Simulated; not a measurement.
## Optical spectrum of NaScSe2, level by level

Settings are changed, step by step, from a base run on NaScSe2.

Program: an electronic-structure code. Level of theory: DFT, PBE, plane-wave PAW, default files, scalar-relativistic, independent-particle optical response without local fields. Results are calculated unless marked as measured.

## 1. Starting point

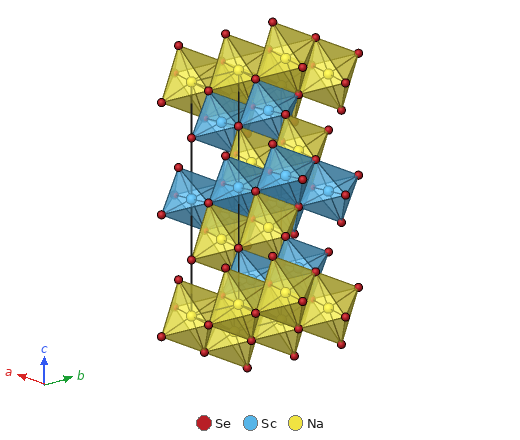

The starting structure, seen from a free direction (selenium red, scandium blue, sodium yellow). 1×2×1 cells are drawn. This picture shows the conventional cell, with its axes. Some periodic images of atoms are drawn too.

## 2. Spectrum

With the density converged, the vertical transitions are summed over the zone.

The input, input.yaml:

```yaml
crystal:
  lattice:
    - [1.9595499654, 1.1313467, 6.90267]
    - [-1.9595499654, 1.1313467, 6.90267]
    - [0.0, -2.2626934, 6.90267]
  atoms:
    - { symbol: Se, position: [0.76042, 0.76042, 0.76042] }
    - { symbol: Se, position: [0.23958, 0.23958, 0.23958] }
    - { symbol: Sc, position: [0.5, 0.5, 0.5] }
    - { symbol: Na, position: [0.0, 0.0, 0.0] }
kpoints:
  mp_grid: { grid: [7, 7, 7] }
scf:
  occupations: { method: fixed }
hamiltonian:
  xc: pbe
  pseudopotentials: { kind: paw }
output:
  optics:
    e_range: [0, 22]
    de: 0.05
    sigma: 0.15
    nscf_kmesh: { grid: [10, 10, 10] }
    bands: { spectra_wanted_up_to: 22 }
```

On the command line:

```console
> dft run input.yaml --threads 4 --pin off --max-ram 8192MiB --backend cpu --events-out ev --progress --plain --runs-dir out
```

Numbers of over 12 decimals in the logs are rounded to 6 here.

Output:

```text
[...]
Crystal: 4 atoms, lattice volume = 91.816 Å³
Basis set: ecut = 420 eV, 1799 PW (Γ), FFT grids on a1−a3, a2−a3, a3
Bands: 32, of which v1, the nominal top of the filled ones, is band 26 counted from 1 (25 counted from 0)
[...]
Space group: R-3m (ITA 166), of the structure as read, at distance tolerance 4.5e-5 Å
k-points: 44 of 343
[...]
preconditioner: auto → Resta (q_TF=auto, 2.482 Å⁻¹)  ε∞=4.9  [insulator: Δε(μ)=1.292 eV  Ē_g=7.890 eV  n_scr=28 (ndim 8)  ℏωp=15.5 eV  f_vac=0.050  ε∞_Penn≈4.9]
[...]
SCF 1 converged in 10 iterations: F = -14566.740042 eV  dr2 = 1.05e-12
[...]
SCF converged after 10 iterations
Free energy (F): -14566.740042 eV
[...]
Fermi energy:    7.241880 eV
[...]
(head of the table of spectra)
# eps_inf(xx yy zz) = 8.591734 8.591734 6.893678
# eps_inf_bands = all
# eps_inf_summed_bands(xx yy zz) = 8.560816 8.560816 6.862816
# eps_inf_completed(xx yy zz) = 8.591734 8.591734 6.893678
# k_sum = mesh_cells
# eps2_relative_error = 0.0014
# eps_inf_relative_error = 0.0037
# f_sum_n_eff(xx yy zz) = 23.516241 23.516241 23.506809 of n_electrons = 52.000000
# f_sum_n_eff_momentum_only(xx yy zz) = 19.738431 19.738431 19.742583
# n_bands = 77
# n_bands_set_by = photon_energy
# valid_up_to_ev = 31.927878
# evaluated_top_ev = 87.600000
# all_electron_strengths = true
# band_completion = completed
# lanczos_steps = 6
# wanted_up_to_ev = 22.000000
# change_inside_cells = 0.0001 (estimated)
```

It took 21 s on 4 threads of AMD EPYC 9R45, shared host; peak memory 2.4 GiB.

Read-outs, printed or worked out from the files:

* electronic dielectric constant ε∞, mean over x, y and z (by symmetry where fewer were run): 8.026
* absorption onset, first axis (α over 10⁴ cm⁻¹, or the direct gap if that lies higher): 1.933 eV
* main peak of Im epsilon, first axis: 2.616 eV
* centre of weight of the strongest loss peak in the window: 16.69 eV
* photocurrent from vertical transitions in a film 500 nm thick on a perfect mirror (two passes), AM1.5G, no front reflection, all carriers collected: 16.14 mA/cm²
* least direct gap on the mesh: 1.933 eV
* bands summed: 77
* spectra valid up to: 31.93 eV
* program's estimate of the k-sum error in Im epsilon: 0.14 %
* electrons in the f-sum: 23.52

The Im ε has structure finer than the step of the table below, so its rows give means over 2 eV, whole bins alone (the curve runs from 0 to 22 eV). Peaks (eV: height): E ∥ x or y 2.6: 15.5, 4.2: 10.8, 7.2: 5.66; E ∥ z 2.8: 6.25, 4.3: 11.4, 7.2: 9.04.

Im ε against photon energy; means over each step:

```tsv
photon energy (eV)	E ∥ x or y	E ∥ z
2	5.03	1.61
4	7.71	6.95
6	4.86	6.40
8	4.66	4.61
10	2.92	2.82
12	1.44	1.67
14	0.707	0.733
16	0.388	0.472
18	0.269	0.295
20	0.204	0.162
```

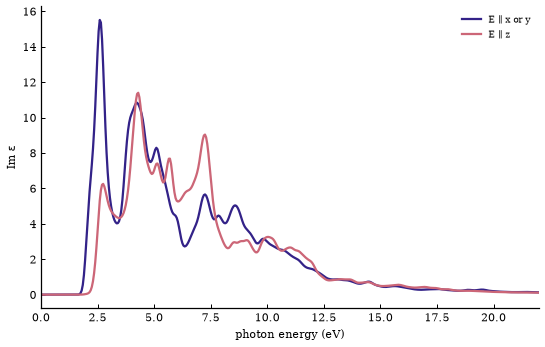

Im ε against photon energy.

## 3. Sum at the mesh points, 9×9×9

Without k·p interpolation the sum runs over the mesh points alone, as most programs do it; it is cheaper and noisier.

input.yaml: that of step 2 with these lines changed.

```diff
@@ -22,3 +22,4 @@
     sigma: 0.15
-    nscf_kmesh: { grid: [10, 10, 10] }
+    nscf_kmesh: { grid: [9, 9, 9] }
+    kdotp_interpolation: "off"
     bands: { spectra_wanted_up_to: 22 }
```

Output:

```text
[...]
Crystal: 4 atoms, lattice volume = 91.816 Å³
Basis set: ecut = 420 eV, 1799 PW (Γ), FFT grids on a1−a3, a2−a3, a3
Bands: 32, of which v1, the nominal top of the filled ones, is band 26 counted from 1 (25 counted from 0)
[...]
k-points: 44 of 343
[...]
SCF 1 converged in 10 iterations: F = -14566.740042 eV  dr2 = 1.05e-12
[...]
SCF converged after 10 iterations
Free energy (F): -14566.740042 eV
[...]
Fermi energy:    7.241880 eV
[...]
(head of the table of spectra)
# eps_inf(xx yy zz) = 8.700544 8.700544 6.892613
# eps_inf_bands = all
# eps_inf_summed_bands(xx yy zz) = 8.669626 8.669626 6.861756
# eps_inf_completed(xx yy zz) = 8.700544 8.700544 6.892613
# k_sum = mesh_points (output.optics.kdotp_interpolation: off)
# eps_inf_relative_error = 0.0183
# f_sum_n_eff(xx yy zz) = 23.474951 23.474951 23.459186 of n_electrons = 52.000000
# f_sum_n_eff_momentum_only(xx yy zz) = 19.760533 19.760533 19.742363
# n_bands = 77
# n_bands_set_by = photon_energy
# valid_up_to_ev = 32.322184
# evaluated_top_ev = 86.400000
# all_electron_strengths = true
# band_completion = completed
# lanczos_steps = 6
# wanted_up_to_ev = 22.000000
```

Elapsed: 6.9 s, on 4 threads; peak memory 0.96 GiB; 25 s of CPU time.

Read-outs, printed or worked out from the files:

| Property | Result |
| --- | --- |
| electronic dielectric constant ε∞, mean over x, y and z (by symmetry where fewer were run) | 8.098 |
| centre of weight of the strongest loss peak in the window | 16.52 eV |
| spectra valid up to | 32.32 eV |
| electrons in the f-sum | 23.47 |

The sum runs over mesh points 0.21 Å⁻¹ apart with no interpolation, so peaks are partly noise of the mesh and static values carry its error.

The Im ε, E ∥ x or y has structure finer than the step of the table below, so its rows give means over 1 eV, whole bins alone (the curve runs from 0 to 22 eV). Peaks (eV: height): base run 2.6: 15.5, 4.2: 10.8, 7.2: 5.66; sum at the mesh points, 9×9×9 2.5: 15.2, 3.1: 7.52, 4.2: 11.1, 8.3: 5.65.

The runs together, line E ∥ x or y. The Im ε, E ∥ x or y by photon energy; means over each step:

```tsv
photon energy (eV)	base run	sum at the mesh points, 9×9×9
1	0	0
2	4.13	4.90
3	8.19	7.84
4	9.06	8.87
5	7.84	7.87
6	4.13	4.11
7	4.48	4.54
8	4.36	4.47
9	4.02	3.88
10	2.90	2.90
11	2.26	2.30
12	1.41	1.36
13	0.873	0.905
14	0.698	0.682
15	0.518	0.512
16	0.412	0.418
17	0.293	0.280
18	0.262	0.287
19	0.254	0.232
20	0.205	0.218
21	0.146	0.141
```

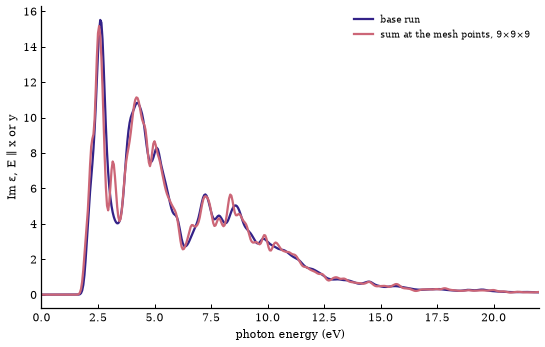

Im ε, E ∥ x or y against photon energy.

ε∞ goes from 8.03 to 8.10, the least direct gap stays at 1.93 eV and the centre of weight of the strongest loss peak goes from 16.7 to 16.5 eV, in 33 % of the base run's time.

## 4. Norm-conserving files

Norm-conserving potentials need a higher cutoff and treat the core region otherwise than PAW, so they check the potentials.

This step: DFT, PBE, plane waves, norm-conserving files, scalar-relativistic, independent-particle optical response without local fields.

input.yaml: that of step 3 with these lines changed.

```diff
@@ -16,3 +16,3 @@
   xc: pbe
-  pseudopotentials: { kind: paw }
+  pseudopotentials: { kind: nc }
 output:
@@ -22,4 +22,3 @@
     sigma: 0.15
-    nscf_kmesh: { grid: [9, 9, 9] }
-    kdotp_interpolation: "off"
+    nscf_kmesh: { grid: [10, 10, 10] }
     bands: { spectra_wanted_up_to: 22 }
```

Output:

```text
[...]
Crystal: 4 atoms, lattice volume = 91.816 Å³
Basis set: ecut = 1197.300995 eV, 8607 PW (Γ), FFT grids on a1−a3, a2−a3, a3
Bands: 32, of which v1, the nominal top of the filled ones, is band 26 counted from 1 (25 counted from 0)
[...]
k-points: 44 of 343
[...]
SCF 1 converged in 9 iterations: F = -9165.193235 eV  dr2 = 2.40e-8
[...]
SCF converged after 9 iterations
Free energy (F): -9165.193235 eV
[...]
Fermi energy:    7.508985 eV
[...]
(head of the table of spectra)
# eps_inf(xx yy zz) = 8.556074 8.556074 6.870237
# eps_inf_bands = all
# eps_inf_summed_bands(xx yy zz) = 8.509630 8.509630 6.823916
# eps_inf_completed(xx yy zz) = 8.556074 8.556074 6.870237
# k_sum = mesh_cells
# eps2_relative_error = 0.0015
# eps_inf_relative_error = 0.0037
# f_sum_n_eff(xx yy zz) = 25.350405 25.350405 25.390250 of n_electrons = 52.000000
# f_sum_n_eff_momentum_only(xx yy zz) = 27.757101 27.757101 27.691767
# n_bands = 77
# n_bands_set_by = photon_energy
# valid_up_to_ev = 31.940179
# evaluated_top_ev = 87.650000
# band_completion = completed
# lanczos_steps = 10
# wanted_up_to_ev = 22.000000
# change_inside_cells = 0.0001 (estimated)
```

Run time: 59 s. Hardware: 4 threads; peak memory 4.1 GiB.

Numbers from this step:

| Property | Result |
| --- | --- |
| electronic dielectric constant ε∞, mean over x, y and z (by symmetry where fewer were run) | 7.994 |
| absorption onset, first axis (α over 10⁴ cm⁻¹, or the direct gap if that lies higher) | 1.936 eV |
| main peak of Im epsilon, first axis | 2.618 eV |
| centre of weight of the strongest loss peak in the window | 16.46 eV |
| photocurrent from vertical transitions in a film 500 nm thick on a perfect mirror (two passes), AM1.5G, no front reflection, all carriers collected | 16.05 mA/cm² |
| least direct gap on the mesh | 1.936 eV |
| spectra valid up to | 31.94 eV |
| program's estimate of the k-sum error in Im epsilon | 0.15 % |
| electrons in the f-sum | 25.35 |

The Im ε, E ∥ x or y has structure finer than the step of the table below, so its rows give means over 1 eV, whole bins alone (the curve runs from 0 to 22 eV). Peaks (eV: height): base run 2.6: 15.5, 4.2: 10.8, 7.2: 5.66; norm-conserving files 2.6: 15.4, 4.2: 10.8, 7.2: 5.63.

The runs together, line E ∥ x or y. Im ε, E ∥ x or y against photon energy; means over each step:

```tsv
photon energy (eV)	base run	norm-conserving files
1	0	0
2	4.13	4.07
3	8.19	8.17
4	9.06	8.99
5	7.84	7.83
6	4.13	4.14
7	4.48	4.45
8	4.36	4.30
9	4.02	3.97
10	2.90	2.84
11	2.26	2.21
12	1.41	1.37
13	0.873	0.846
14	0.698	0.679
15	0.518	0.505
16	0.412	0.395
17	0.293	0.277
18	0.262	0.246
19	0.254	0.239
20	0.205	0.191
21	0.146	0.135
```

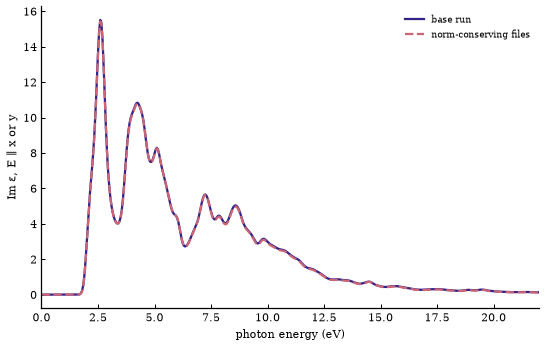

Im ε, E ∥ x or y, plotted against photon energy.

ε∞ goes from 8.03 to 7.99, the least direct gap hardly moves (1.933 to 1.936 eV), the onset hardly moves (1.933 to 1.936 eV) and the main peak stays at 2.62 eV, at 2.8 times the base run's time.

## 5. All-electron LAPW

An all-electron basis checks the pseudopotential approximation; it sums at mesh points, without interpolation.

This step: DFT, PBE, all-electron LAPW, scalar-relativistic, independent-particle optical response without local fields.

input.yaml: that of step 4 with these lines changed.

```diff
@@ -16,3 +16,3 @@
   xc: pbe
-  pseudopotentials: { kind: nc }
+  pseudopotentials: { kind: all_electron, lapw: {} }
 output:
```

Output:

```text
[...]
Crystal: 4 atoms, lattice volume = 91.816 Å³
Basis set: ecut = 270.094748 eV, 895 PW (Γ), FFT grids on a1−a3, a2−a3, a3, exchange–correlation at level 2
Bands: 45, of which v1, the nominal top of the filled ones, is band 37 counted from 1 (36 counted from 0)
[...]
k-points: 44 of 343
[...]
SCF 1 converged in 13 iterations: F = -157473.315283 eV  dr2 = 8.22e-12
[...]
SCF converged after 13 iterations
Free energy (F): -157473.315283 eV
[...]
Fermi energy:    7.578193 eV
[...]
(head of the table of spectra)
# eps_inf(xx yy zz) = 8.624201 8.624201 6.865646
# eps_inf_bands = summed_not_served
# eps_inf_summed_bands(xx yy zz) = 8.624201 8.624201 6.865646
# eps_inf_relative_error = 0.0113
# f_sum_n_eff(xx yy zz) = 26.064241 26.064241 26.023914 of n_electrons = 74.000000
# n_bands = 97
# n_bands_set_by = photon_energy
# valid_up_to_ev = 36.404160
# evaluated_top_ev = 421.700000
```

Run time: 21 s. Hardware: 4 threads; peak memory 1.2 GiB.

Numbers from this step:

```
electronic dielectric constant ε∞, mean over x, y and z (by symmetry where fewer were run) : 8.038
centre of weight of the strongest loss peak in the window                                  : 16.84 eV
least direct gap on the mesh                                                               : 1.933 eV
bands summed                                                                               : 97
spectra valid up to                                                                        : 36.40 eV
electrons in the f-sum                                                                     : 26.06
```

The sum runs over mesh points 0.19 Å⁻¹ apart with no interpolation, so peaks are partly noise of the mesh and static values carry its error.

The Im ε, E ∥ x or y has structure finer than the step of the table below, so its rows give means over 1 eV, whole bins alone (the curve runs from 0 to 22 eV). Peaks (eV: height): base run 2.6: 15.5, 4.2: 10.8, 7.2: 5.66; all-electron LAPW 2.6: 14.9, 3.0: 8.40, 4.2: 10.9, 7.2: 5.90.

The runs together, line E ∥ x or y. Table of Im ε, E ∥ x or y by photon energy; means over each step:

```tsv
photon energy (eV)	base run	all-electron LAPW
1	0	0
2	4.13	4.56
3	8.19	7.97
4	9.06	8.93
5	7.84	7.93
6	4.13	4.11
7	4.48	4.46
8	4.36	4.44
9	4.02	3.97
10	2.90	2.90
11	2.26	2.21
12	1.41	1.41
13	0.873	0.886
14	0.698	0.687
15	0.518	0.537
16	0.412	0.395
17	0.293	0.304
18	0.262	0.245
19	0.254	0.275
20	0.205	0.189
21	0.146	0.151
```

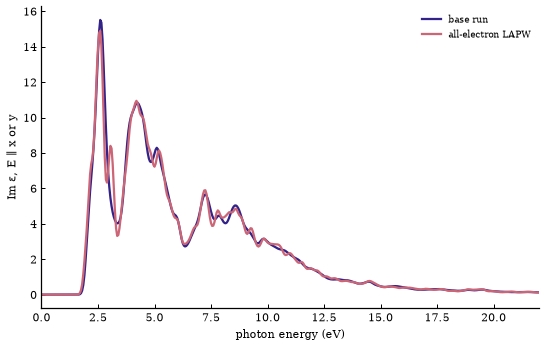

Im ε, E ∥ x or y, plotted against photon energy.

ε∞ hardly moves (8.026 to 8.038), the least direct gap stays at 1.93 eV and the centre of weight of the strongest loss peak goes from 16.7 to 16.8 eV, at about the same cost. This run lacks the estimate for the higher bands; the summed bands alone gave 7.99 in the other. Part of this change is the error of a sum at mesh points without interpolation, not the method.

## 6. Cost and result

Times are for 4 threads of AMD EPYC 9R45, shared host. The series side by side:

```tsv
no.	run	electronic dielectric constant ε∞, mean over x, y and z (by symmetry where fewer were run)	centre of weight of the strongest loss peak in the window (eV)	least direct gap on the mesh (eV)	time	memory (GiB)
1	spectrum	8.026	16.69	1.933	21 s	2.4
2	sum at the mesh points, 9×9×9 (k not converged)	8.098	16.52	1.933	6.9 s	0.96
3	norm-conserving files	7.994	16.46	1.936	59 s	4.1
4	all-electron LAPW (k not converged)	8.038	16.84	1.933	21 s	1.2
```

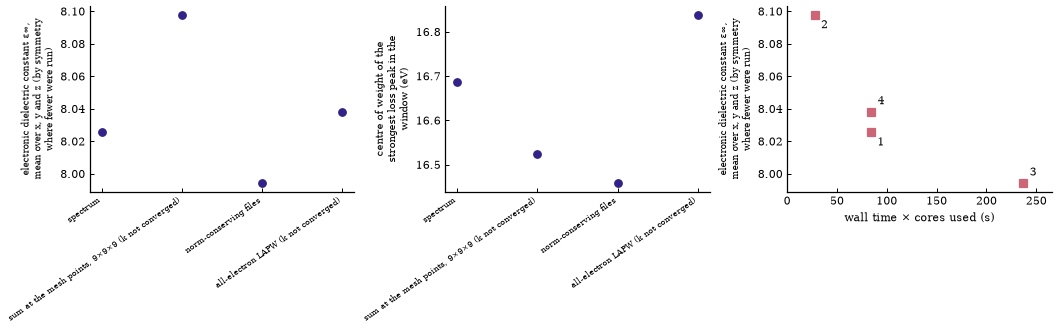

The series as plots; the last panel sets the first result against cost, with the runs numbered as in the table.

## 7. What came out

```
electronic dielectric constant ε∞, mean over x, y and z (by symmetry where fewer were run) (independent particles)                                  : 8.03
absorption onset, first axis (α over 10⁴ cm⁻¹, or the direct gap if that lies higher)                                                               : 1.93 eV
main peak of Im epsilon, first axis                                                                                                                 : 2.62 eV
centre of weight of the strongest loss peak in the window, first axis                                                                               : 16.7 eV
photocurrent from vertical transitions in a film 500 nm thick on a perfect mirror (two passes), AM1.5G, no front reflection, all carriers collected : 16.1 mA/cm²
```

In words: ε∞ changes by under 1 % in “sum at the mesh points, 9×9×9”, “all-electron LAPW” and “norm-conserving files”. Lines 0.15 eV wide carry a tail of absorption under the direct gap, past the threshold already at 1.83 eV. Excitons and phonon-assisted transitions are missing, and so are local fields; PBE gaps are as a rule too small, which pulls the onset down and ε∞ up. In the base run ε includes the program's bounded estimate of what the bands above those summed add.

[Logs are printed without paths, hosts, clocks, repeated set-up lines and the standing remarks that a program may print on its own settings, such as how far it seeks lower states.]

[Hosts, paths, dates, database ids (printed as entryN), source tags and the programs' standing remarks are cut or masked in the printed files.]
